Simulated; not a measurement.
# AlH₆NOSi: a spread of methods and bases

Aim: run AlH₆NOSi under a spread of inputs, and see what each costs and gives.

Method: the settings change from run to run; program: unnamed code, Gaussian basis.

### Step 1. The geometry

The geometry comes from an earlier relaxation with PBE0-D4 in a triple-zeta def2 set; it is a stationary point, not always the lowest conformer.

SMILES `[NH2][Al]([OH])[SiH3]`, 10 atoms, charge 0, spin multiplicity 1.

Atoms are counted from 1 here; the program's logs count them from 0.

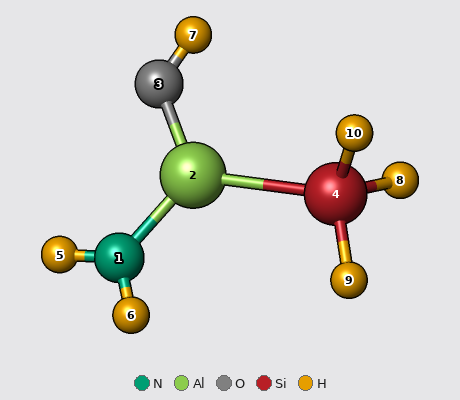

The geometry (nitrogen teal, aluminium green, oxygen grey, silicon red, hydrogen amber); atoms are numbered from 1 in the order of the file.

### Step 2. BLYP/aug-pcseg-2

This run has atoms shaken by 0.15 Å, a grid of angular degree 23, D3(BJ) dispersion.

Contents of in.yaml:

```yaml
crystal:
  periodic: [false, false, false]
  atoms:
    - {symbol: N, position_ang: [-0.945700, 1.233195, -1.447830]}
    - {symbol: Al, position_ang: [0.328632, 0.150031, -0.587863]}
    - {symbol: O, position_ang: [1.934097, -0.040065, -1.214428]}
    - {symbol: Si, position_ang: [-0.416766, -0.759012, 1.585704]}
    - {symbol: H, position_ang: [-0.230637, 1.447897, -2.272709]}
    - {symbol: H, position_ang: [-1.759293, 1.204141, -1.512245]}
    - {symbol: H, position_ang: [2.943586, -0.571669, -0.691819]}
    - {symbol: H, position_ang: [-0.296667, -2.168175, 1.830259]}
    - {symbol: H, position_ang: [-1.765900, -0.260685, 1.867287]}
    - {symbol: H, position_ang: [0.472892, -0.063758, 2.945010]}
basis:
  gaussian: {orbitals: aug-pcseg-2, final_grid: {core_spheres: 8, valence_spheres: 7, degree: 23}}
hamiltonian: {xc: {name: BLYP}, dispersion: d3bj}
output: {forces: true}
```

On the command line:

```console
dft run in.yaml --threads 2 --pin off --events-out ev --progress --plain --max-ram 4352MiB
```

Standard output, cut to the lines that bear on the results:

```text
Functional definition: BLYP
  name "BLYP"
  cite "Becke, Phys. Rev. A 38, 3098 (1988) doi:10.1103/PhysRevA.38.3098"
  cite "Lee, Yang & Parr, Phys. Rev. B 37, 785 (1988) doi:10.1103/PhysRevB.37.785"
[...]
1395 factors; their error is unknown
[...]
mean field -18109.92250914 eV, -665.5273768645 hartree, gradient 4.1e-5 eV, S^2 0.000000; 0 other end points of the search recorded, 0 dependent functions left out
[...]
reference -18109.92299891 eV, -665.5273948631 hartree; 24, 24 occupied and 306, 306 virtual orbitals, 1395 factors
Total energy: -18110.32307998 eV, -665.5420975713 hartree
Atom 0 at    -0.945700     1.233195    -1.447830 Å, force    21.409043    -0.360615     0.764472 eV/Å
Atom 1 at     0.328632     0.150031    -0.587863 Å, force    -1.103438     0.240592     0.526500 eV/Å
Atom 2 at     1.934097    -0.040065    -1.214428 Å, force     4.081824    -1.990690     1.833711 eV/Å
Atom 3 at    -0.416766    -0.759012     1.585704 Å, force     1.608519     1.964364     1.580271 eV/Å
Atom 4 at    -0.230637     1.447897    -2.272709 Å, force    -3.103936     0.127460     1.232488 eV/Å
Atom 5 at    -1.759293     1.204141    -1.512245 Å, force   -16.514108    -0.424364    -2.121609 eV/Å
Atom 6 at     2.943586    -0.571669    -0.691819 Å, force    -4.805675     2.391751    -2.125937 eV/Å
Atom 7 at    -0.296667    -2.168175     1.830259 Å, force    -0.048234    -1.077950     0.080320 eV/Å
Atom 8 at    -1.765900    -0.260685     1.867287 Å, force    -0.556249    -0.050806     0.020778 eV/Å
Atom 9 at     0.472892    -0.063758     2.945010 Å, force    -0.967747    -0.819743    -1.790994 eV/Å
Dipole moment:     0.132798    -0.181994    -0.225485 e Å
```

It took 6.5 s on 2 threads of Arm Neoverse V1, shared host.

Largest force 21.426 eV/Å, dipole 1.53 D.

### Step 3. HSE06/aug-pcseg-2

Options: charge +1, multiplicity 2.

Contents of in.yaml:

```yaml
crystal:
  periodic: [false, false, false]
  atoms:
    - {symbol: N, position_ang: [-0.661210, 1.119613, -1.592061]}
    - {symbol: Al, position_ang: [0.382225, 0.142215, -0.561919]}
    - {symbol: O, position_ang: [1.940649, -0.176269, -1.159320]}
    - {symbol: Si, position_ang: [-0.411617, -0.687078, 1.598222]}
    - {symbol: H, position_ang: [-0.400443, 1.493205, -2.490583]}
    - {symbol: H, position_ang: [-1.604862, 1.381704, -1.360290]}
    - {symbol: H, position_ang: [2.593852, -0.693071, -0.693002]}
    - {symbol: H, position_ang: [-0.370341, -2.176746, 1.663738]}
    - {symbol: H, position_ang: [-1.815705, -0.269942, 1.875949]}
    - {symbol: H, position_ang: [0.430651, -0.184831, 2.722265]}
basis:
  gaussian: {orbitals: aug-pcseg-2}
total_charge: 1
magnetization: {spin_polarized: true, initial_magnetization: 1}
hamiltonian: {xc: {name: HSE06}}
output: {forces: true}
```

Same command.

Standard output:

```text
Functional definition: HSE06
  name "HSE06"
  cite "Heyd, Scuseria & Ernzerhof, J. Chem. Phys. 118, 8207 (2003) doi:10.1063/1.1564060"
  cite "Krukau, Vydrov, Izmaylov & Scuseria, J. Chem. Phys. 125, 224106 (2006) doi:10.1063/1.2404663"
  cite "Heyd & Scuseria, J. Chem. Phys. 120, 7274 (2004) doi:10.1063/1.1668634"
  cite "Ernzerhof & Perdew, J. Chem. Phys. 109, 3313 (1998) doi:10.1063/1.476928"
  cite "Perdew, Burke & Ernzerhof, Phys. Rev. Lett. 77, 3865 (1996) doi:10.1103/PhysRevLett.77.3865"
  parent pbe
  parameter a = 0.25
  parameter omega = 0.11/bohr
  # The whole range is PBE's own exchange, as in plane waves. The composition of these papers is wPBEh.
  exchange = pbe_x - a*pbe_x_sr(omega) + a*exact_x_sr(omega)
  correlation = pbe_c
1431 factors; their error is unknown
201 factors; integrals over basis functions are off by at most 4.1e-6 eV
mean field evaluation 1: about -18069.1066 eV, gradient 8.2e1 eV
mean field evaluation 2: about -17903.1391 eV, gradient 1.7e2 eV
mean field evaluation 4: about -18089.4670 eV, gradient 3.1e1 eV
mean field evaluation 8: about -18092.8395 eV, gradient 1.1e1 eV
mean field evaluation 16: about -18093.6991 eV, gradient 3.6e-1 eV
mean field evaluation 32: about -18093.7720 eV, gradient 5.9e-3 eV
mean field -18093.77208927 eV, -664.9338598813 hartree, gradient 2.6e-5 eV, S^2 0.763776; 3 other end points of the search recorded, 0 dependent functions left out
the calculation of the forces begins
reference -18093.77215764 eV, -664.9338623939 hartree; 24, 23 occupied and 306, 307 virtual orbitals, 1431 factors
Total energy: -18093.77215764 eV, -664.9338623939 hartree
Atom 0 at    -0.661210     1.119613    -1.592061 Å, force    -0.855447    -0.122448    -0.704397 eV/Å
Atom 1 at     0.382225     0.142215    -0.561919 Å, force     1.721047    -0.569320    -0.098214 eV/Å
Atom 2 at     1.940649    -0.176269    -1.159320 Å, force    -1.024255     0.057235     0.328715 eV/Å
Atom 3 at    -0.411617    -0.687078     1.598222 Å, force    -0.548877    -0.492777     1.927580 eV/Å
Atom 4 at    -0.400443     1.493205    -2.490583 Å, force     0.311755     0.569823    -0.129277 eV/Å
Atom 5 at    -1.604862     1.381704    -1.360290 Å, force    -0.338810     0.182934     0.038331 eV/Å
Atom 6 at     2.593852    -0.693071    -0.693002 Å, force     0.352384    -0.065422    -0.038840 eV/Å
Atom 7 at    -0.370341    -2.176746     1.663738 Å, force     0.174170     0.048804    -0.516192 eV/Å
Atom 8 at    -1.815705    -0.269942     1.875949 Å, force     0.033286     0.204237    -0.430766 eV/Å
Atom 9 at     0.430651    -0.184831     2.722265 Å, force     0.174748     0.186934    -0.376940 eV/Å
Dipole moment:    -0.397419     0.218442    -0.191975 e Å
```

Run time: 62 s. Hardware: 2 threads of Arm Neoverse V1, shared host; peak memory 0.98 GiB.

Largest force 2.064 eV/Å, ⟨S²⟩ 0.764.

### Step 4. HSE06/def2-TZVP

in.yaml: that of step 3 with these lines changed.

```diff
@@ -14,6 +14,3 @@
 basis:
-  gaussian: {orbitals: aug-pcseg-2}
-total_charge: 1
-magnetization: {spin_polarized: true, initial_magnetization: 1}
+  gaussian: {orbitals: def2-TZVP}
 hamiltonian: {xc: {name: HSE06}}
-output: {forces: true}
```

The command is unchanged.

Standard output, cut to the lines that bear on the results:

```text
Functional definition: HSE06
  name "HSE06"
  cite "Heyd, Scuseria & Ernzerhof, J. Chem. Phys. 118, 8207 (2003) doi:10.1063/1.1564060"
  cite "Krukau, Vydrov, Izmaylov & Scuseria, J. Chem. Phys. 125, 224106 (2006) doi:10.1063/1.2404663"
  cite "Heyd & Scuseria, J. Chem. Phys. 120, 7274 (2004) doi:10.1063/1.1668634"
  cite "Ernzerhof & Perdew, J. Chem. Phys. 109, 3313 (1998) doi:10.1063/1.476928"
  cite "Perdew, Burke & Ernzerhof, Phys. Rev. Lett. 77, 3865 (1996) doi:10.1103/PhysRevLett.77.3865"
  parent pbe
[...]
  # The whole range is PBE's own exchange, as in plane waves. The composition of these papers is wPBEh.
[...]
1117 factors; their error is unknown
93 factors; integrals over basis functions are off by at most 9.2e-7 eV
[...]
mean field -18102.92846256 eV, -665.2703503935 hartree, gradient 4.3e-5 eV, S^2 0.000000; 0 other end points of the search recorded, 0 dependent functions left out
reference -18102.92851021 eV, -665.2703521447 hartree; 24, 24 occupied and 148, 148 virtual orbitals, 1117 factors
Total energy: -18102.92851021 eV, -665.2703521447 hartree
```

It took 2.9 s on 2 threads of Arm Neoverse V1, shared host.

### Step 5. wB97X/cc-pVDZ

in.yaml: that of step 4 with these lines changed.

```diff
@@ -14,3 +14,4 @@
 basis:
-  gaussian: {orbitals: def2-TZVP}
-hamiltonian: {xc: {name: HSE06}}
+  gaussian: {orbitals: cc-pVDZ}
+hamiltonian: {xc: {name: wB97X}}
+output: {forces: true}
```

The command is unchanged.

Standard output, cut to the lines that bear on the results:

```text
Functional definition: wB97X
  name "wB97X"
  cite "Chai & Head-Gordon, J. Chem. Phys. 128, 084106 (2008) doi:10.1063/1.2834918"
  cite "Becke, J. Chem. Phys. 107, 8554 (1997) doi:10.1063/1.475007"
[...]
  # The coefficients of nought are those of the uniform gas.
[...]
      + exact_x_lr(omega)
[...]
      + integral(e_c_pw_opposite_spin*poly(b97_u_opposite, 1, cos1, cos2, cos3, cos4))
885 factors; integrals over basis functions are off by at most 1.3e-3 eV
304 factors; integrals over basis functions are off by at most 8.6e-6 eV
[...]
mean field -18110.35577288 eV, -665.5432990132 hartree, gradient 5.8e-5 eV, S^2 0.000000; 0 other end points of the search recorded, 0 dependent functions left out
[...]
reference -18110.35573570 eV, -665.5432976468 hartree; 24, 24 occupied and 70, 70 virtual orbitals, 885 factors
Total energy: -18110.35573570 eV, -665.5432976468 hartree
Atom 0 at    -0.661210     1.119613    -1.592061 Å, force     0.020340    -0.009847     0.003029 eV/Å
Atom 1 at     0.382225     0.142215    -0.561919 Å, force    -0.570164    -0.069787     0.566027 eV/Å
Atom 2 at     1.940649    -0.176269    -1.159320 Å, force     0.614818    -0.056852    -0.364015 eV/Å
Atom 3 at    -0.411617    -0.687078     1.598222 Å, force     0.064706     0.074658    -0.188609 eV/Å
Atom 4 at    -0.400443     1.493205    -2.490583 Å, force     0.054100     0.133801    -0.291640 eV/Å
Atom 5 at    -1.604862     1.381704    -1.360290 Å, force    -0.322881     0.109772     0.041691 eV/Å
Atom 6 at     2.593852    -0.693071    -0.693002 Å, force     0.195356    -0.118010     0.071219 eV/Å
Atom 7 at    -0.370341    -2.176746     1.663738 Å, force     0.008139    -0.175137     0.005984 eV/Å
Atom 8 at    -1.815705    -0.269942     1.875949 Å, force    -0.166429     0.053106     0.026034 eV/Å
Atom 9 at     0.430651    -0.184831     2.722265 Å, force     0.102016     0.058296     0.130281 eV/Å
Dipole moment:    -0.044485     0.040199    -0.041404 e Å
```

Wall time 6 s (2 threads of Arm Neoverse V1, shared host).

Largest force 0.806 eV/Å, dipole 0.35 D.

### Step 6. PBE0-DH/def2-SVP

This run has charge -1, multiplicity 2, finite nuclei, high accuracy.

in.yaml: that of step 5 with these lines changed.

```diff
@@ -14,4 +14,6 @@
 basis:
-  gaussian: {orbitals: cc-pVDZ}
-hamiltonian: {xc: {name: wB97X}}
-output: {forces: true}
+  gaussian: {orbitals: def2-SVP, nuclear_model: gaussian}
+total_charge: -1
+magnetization: {spin_polarized: true, initial_magnetization: 1}
+hamiltonian: {xc: {name: PBE0-DH}}
+accuracy: high
```

Same command.

Standard output, cut to the lines that bear on the results:

```text
Functional definition: PBE0-DH
  name "PBE0-DH"
  cite "Brémond & Adamo, J. Chem. Phys. 135, 024106 (2011) doi:10.1063/1.3604569"
  cite "Perdew, Burke & Ernzerhof, Phys. Rev. Lett. 77, 3865 (1996) doi:10.1103/PhysRevLett.77.3865"
[...]
2057 factors; integrals over basis functions are off by at most 1.5e-8 eV
[...]
mean field -18088.60224864 eV, -664.7438717425 hartree, gradient 2.8e-8 eV, S^2 0.756795; 5 other end points of the search recorded, 0 dependent functions left out
12 core orbitals not correlated: weight in the atoms' cores, before any rotation towards them, 1.000 or more for the frozen orbitals, at most 0.000 for the correlated occupied ones
reference -18088.60225070 eV, -664.7438718183 hartree; 13, 12 occupied and 69, 70 virtual orbitals, 2057 factors
second order -17.86375689 eV of doubles, -0.00000000 eV of singles
Total energy: -18090.83522031 eV, -664.8259319379 hartree
```

It took 14 s on 2 threads of Arm Neoverse V1, shared host.

⟨S²⟩ 0.757.

[end of part 1 of 2]
